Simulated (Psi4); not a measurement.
# BLYP/cc-pVDZ run of CBr2F2 (dibromodifluoromethane)

What is the vertical singlet–triplet gap of CBr2F2 (dibromodifluoromethane) at BLYP/cc-pVDZ? 

Program for the calculation: Psi4 1.11.

5 further runs of the same task are left out: 3 that didn't finish, 2 set aside as unsound or not needed.

**Experimental background.**

From NIST CCCBDB, for the gas: dipole moment 0.66 D.

How close the calculation comes is told below.

## Step 1: The structure to begin with

CBr2F2 has 5 atoms, charge 0, and is taken as a singlet. SMILES: `FC(F)(Br)Br`. The shape is that of a PBE0-D4/def2-TZVP optimisation.

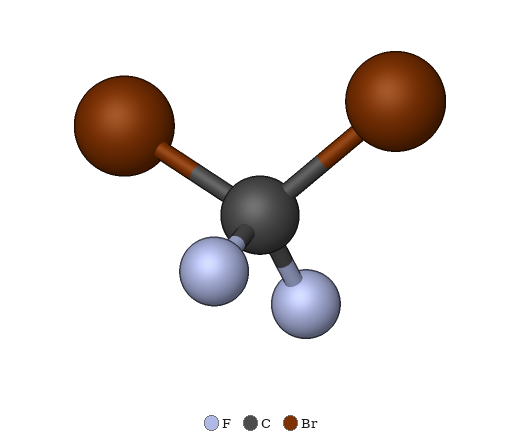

The structure, seen from a chosen angle (fluorine light blue, carbon dark grey, bromine brown).

## Step 2: A single-point energy at BLYP/cc-pVDZ

calc.py reads:

```python
import psi4

psi4.set_memory(1600000000)
psi4.set_num_threads(1)
psi4.core.set_output_file('run.log', False)

geom = psi4.geometry("""
0 1
F     -0.970400    -0.113400     0.986300
C      0.004800    -0.087600     0.090900
F      0.914800    -0.981400     0.446600
Br    -0.709300    -0.561200    -1.642100
Br     0.810000     1.669900     0.077000
units angstrom
symmetry c1
""")

psi4.set_options({
    'basis': 'cc-pVDZ',
    'puream': True,
    'e_convergence': 1e-09,
    'd_convergence': 1e-08,
    'scf_type': 'pk',
    'dft_radial_points': 99,
    'dft_spherical_points': 590,
})

energy_value, wavefunction = psi4.energy("blyp", molecule=geom, return_wfn=True)
psi4.oeprop(wavefunction, "QUADRUPOLE", "MULLIKEN_CHARGES", "LOWDIN_CHARGES")
print('E =', round(energy_value, 9))
for k, v in sorted(psi4.core.scalar_variables().items()):
    print(f'{k:45s} {v:18.10f}')
```

The run is started by

```console
$ python calc.py
```

run.log:

```text
[...]
  Running in c1 symmetry.
[...]
  Nuclear repulsion =  629.560197423438240
[...]
  Multiplicity = 1
[...]
  Nalpha       = 47
  Nbeta        = 47
[...]
    Number of basis functions: 96
[...]
   @RKS iter   1: -5385.76360303721412   -2.33435e+00   9.64524e-03 DIIS/ADIIS
[...]
   @RKS iter  11: -5386.06035167953542   -9.09495e-12   3.59851e-09 DIIS
[...]
  @RKS Final Energy: -5386.06035167953542
   => Energetics <=
    Nuclear Repulsion Energy =            629.5601974234382396
    One-Electron Energy =               -8747.9083231614458782
    Two-Electron Energy =                2941.2560978372453064
    DFT Exchange-Correlation Energy =    -208.9683237787728558
    Empirical Dispersion Energy =           0.0000000000000000
    VV10 Nonlocal Energy =                  0.0000000000000000
    Total Energy =                      -5386.0603516795354153
[...]
 Multipole Moments:
 ------------------------------------------------------------------------------------
     Multipole            Electronic (a.u.)      Nuclear  (a.u.)        Total (a.u.)
 ------------------------------------------------------------------------------------
 L = 1.  Multiply by 2.5417464519 to convert [e a0] to [Debye]
 Dipole X            :          0.1725428           -0.1695889            0.0029539
 Dipole Y            :          2.4324567           -2.3906191            0.0418376
 Dipole Z            :         -3.3094037            3.2526270           -0.0567767
 Magnitude           :                                                    0.0705883
 L = 2.  Multiply by 1.3450342976 to convert [e a0^2] to [Debye ang]
 Quadrupole XX       :       -239.9102532          201.6941587          -38.2160944
 Quadrupole XY       :       -189.4763837          190.1932988            0.7169151
[...]
  Mulliken Charges: (a.u.)
   Center  Symbol    Alpha    Beta     Spin     Total
       1     F     4.53827  4.53827  0.00000 -0.07655
       2     C     2.92537  2.92537  0.00000  0.14926
       3     F     4.53829  4.53829  0.00000 -0.07658
       4    BR    17.49904 17.49904  0.00000  0.00192
       5    BR    17.49903 17.49903  0.00000  0.00195
   Total alpha = 47.00000, Total beta = 47.00000, Total charge =  0.00000
  Lowdin Charges: (a.u.)
   Center  Symbol    Alpha    Beta     Spin     Total
       1     F     4.45434  4.45434  0.00000  0.09132
[...]
```

Standard output:

```text
E = -5386.06035168
CURRENT ENERGY                                  -5386.0603516795
CURRENT REFERENCE ENERGY                        -5386.0603516795
DD SOLVATION ENERGY                                 0.0000000000
DFT FUNCTIONAL TOTAL ENERGY                     -5386.0603516795
DFT TOTAL ENERGY                                -5386.0603516795
DFT VV10 ENERGY                                     0.0000000000
DFT XC ENERGY                                    -208.9683237788
GRID ELECTRONS ALPHA                               46.9999999533
GRID ELECTRONS BETA                                46.9999999533
GRID ELECTRONS TOTAL                               93.9999999066
NUCLEAR REPULSION ENERGY                          629.5601974234
ONE-ELECTRON ENERGY                             -8747.9083231614
PCM POLARIZATION ENERGY                             0.0000000000
PE ENERGY                                           0.0000000000
SCF ITERATION ENERGY                            -5386.0603516795
SCF ITERATIONS                                     11.0000000000
SCF TOTAL ENERGY                                -5386.0603516795
TWO-ELECTRON ENERGY                              2941.2560978372
XC GRID RADIAL POINTS                              99.0000000000
XC GRID SPHERICAL POINTS                          590.0000000000
XC GRID TOTAL POINTS                           268021.0000000000
```

Wall time 47 s (1 thread of Intel Xeon Platinum 8488C (Sapphire Rapids), shared host); peak memory 0.89 GiB.

## Step 3: The triplet: energy and gradient at UBLYP/cc-pVDZ

cbr2f2.json reads:

```json
{
 "schema_name": "qcschema_input",
 "schema_version": 1,
 "molecule": {
  "schema_name": "qcschema_molecule",
  "schema_version": 2,
  "symbols": ["F", "C", "F", "Br", "Br"],
  "geometry": [-1.83379023, -0.21429494, 1.86383688, 0.00907069, -0.16554001, 0.1717761, 1.72872146, -1.85457722, 0.84395169, -1.34038274, -1.0605143, -3.10311927, 1.53067816, 3.15565366, 0.14550891],
  "molecular_charge": 0,
  "molecular_multiplicity": 3,
  "fix_symmetry": "c1"
 },
 "driver": "gradient",
 "model": {
  "method": "blyp",
  "basis": "cc-pVDZ"
 },
 "keywords": {
  "reference": "uks",
  "puream": true,
  "e_convergence": 1e-09,
  "d_convergence": 1e-08,
  "scf_type": "pk",
  "dft_radial_points": 99,
  "dft_spherical_points": 590,
  "maxiter": 200,
  "scf_properties": ["DIPOLE", "WIBERG_LOWDIN_INDICES", "QUADRUPOLE"]
 }
}
```

The run is started by

```console
$ psi4 --qcschema cbr2f2.json -n 1 --memory 1600MB
```

stdout:

```text
[...]
  Running in c1 symmetry.
[...]
  Nuclear repulsion =  629.560197385221045
[...]
  Multiplicity = 3
[...]
  Nalpha       = 48
  Nbeta        = 46
[...]
    Number of basis functions: 96
[...]
   @UKS iter   1: -5385.62873304192635   -2.19948e+00   9.15539e-03 DIIS/ADIIS
[...]
   @UKS iter  14: -5385.89077262747742   -9.09495e-13   2.72500e-09 DIIS
[...]
   @S^2 Observed:                2.001881626E+00
[...]
  @UKS Final Energy: -5385.89077262747742
   => Energetics <=
    Nuclear Repulsion Energy =            629.5601973852210449
    One-Electron Energy =               -8747.4079800330400758
    Two-Electron Energy =                2940.9691592009539818
    DFT Exchange-Correlation Energy =    -209.0121491806119707
    Empirical Dispersion Energy =           0.0000000000000000
    VV10 Nonlocal Energy =                  0.0000000000000000
    Total Energy =                      -5385.8907726274774177
[...]
 Multipole Moments:
 ------------------------------------------------------------------------------------
     Multipole            Electronic (a.u.)      Nuclear  (a.u.)        Total (a.u.)
 ------------------------------------------------------------------------------------
 L = 1.  Multiply by 2.5417464519 to convert [e a0] to [Debye]
 Dipole X            :          0.1718429           -0.1695889            0.0022540
 Dipole Y            :          2.4226696           -2.3906191            0.0320505
 Dipole Z            :         -3.2961048            3.2526270           -0.0434778
 Magnitude           :                                                    0.0540614
 L = 2.  Multiply by 1.3450342976 to convert [e a0^2] to [Debye ang]
 Quadrupole XX       :       -240.2800760          201.6941584          -38.5859175
 Quadrupole XY       :       -189.6411513          190.1932986            0.5521473
[...]
  -Total Gradient:
     Atom            X                  Y                   Z
    ------   -----------------  -----------------  -----------------
       1        0.026415097324     0.005877706974    -0.030970864004
       2        0.002450157247     0.034735858508    -0.047254370768
       3       -0.023924850664     0.029044366050    -0.016554849610
       4        0.034913951249     0.020070796131     0.089681840704
       5       -0.039853651838    -0.089718592979     0.005084457356
[...]
```

The result, in JSON:

```text
{
 "driver": "gradient",
 "model": {
  "method": "blyp",
  "basis": "cc-pVDZ"
 },
 "success": true,
 "return_result": [0.026415097324224313, 0.00587770697394829, -0.03097086400432225, 0.002450157246848647, 0.03473585850805272, -0.04725437076812844, -0.023924850663890662, 0.029044366049511494, -0.016554849610285943, 0.03491395124859064, 0.020070796131262867, 0.08968184070399175, -0.0398536518381047, -0.08971859297874818, 0.00508445735601426],
 "properties": {
  "calcinfo_nbasis": 96,
  "calcinfo_nmo": 96,
  "calcinfo_nalpha": 48,
  "calcinfo_nbeta": 46,
  "calcinfo_natom": 5,
  "nuclear_repulsion_energy": 629.560197385221,
  "return_energy": -5385.890772627477,
  "return_gradient": [0.026415097324224313, 0.00587770697394829, -0.03097086400432225, 0.002450157246848647, 0.03473585850805272, -0.04725437076812844, -0.023924850663890662, 0.029044366049511494, -0.016554849610285943, 0.03491395124859064, 0.020070796131262867, 0.08968184070399175, -0.0398536518381047, -0.08971859297874818, 0.00508445735601426],
  "scf_one_electron_energy": -8747.40798003304,
  "scf_two_electron_energy": 2940.969159200954,
  "scf_xc_energy": -209.01214918061197,
  "scf_dipole_moment": [0.002254041787205896, 0.03205048548263978, -0.043477797918573646],
  "scf_total_energy": -5385.890772627477,
  "scf_total_gradient": [0.026415097324224313, 0.00587770697394829, -0.03097086400432225, 0.002450157246848647, 0.03473585850805272, -0.04725437076812844, -0.023924850663890662, 0.029044366049511494, -0.016554849610285943, 0.03491395124859064, 0.020070796131262867, 0.08968184070399175, -0.0398536518381047, -0.08971859297874818, 0.00508445735601426],
  "scf_iterations": 14
 }
}
```

It took 3.4 min on 1 thread of Intel Xeon Platinum 8488C (Sapphire Rapids), shared host; peak memory 0.91 GiB.

## Step 4: What came out

Level: BLYP/cc-pVDZ.

| quantity | value |
| --- | --- |
| singlet: total energy | -5386.06035 Eh |
| singlet: dipole moment | 0.18 D |
| singlet: HOMO energy | -6.81 eV |
| singlet: LUMO energy | -2.23 eV |
| singlet: HOMO–LUMO gap | 4.58 eV |
| triplet: total energy | -5385.89077 Eh |
| triplet: dipole moment | 0.14 D |
| triplet: HOMO energy (highest over α and β) | -2.22 eV |
| triplet: ⟨S²⟩ | 2.002 |
| triplet: largest force on an atom | 5.055 eV/Å |
| vertical energy of the triplet above the singlet | 4.614 eV |

**Reading.** At this shape the triplet lies 4.61 eV (106 kcal/mol) above the singlet. Mulliken charges (singlet) run from -0.08 on F3 to +0.15 on C2. At BLYP/cc-pVDZ: The measured dipole moment is 0.66 D (NIST CCCBDB); the computed value is 0.48 D (73 %) too low.
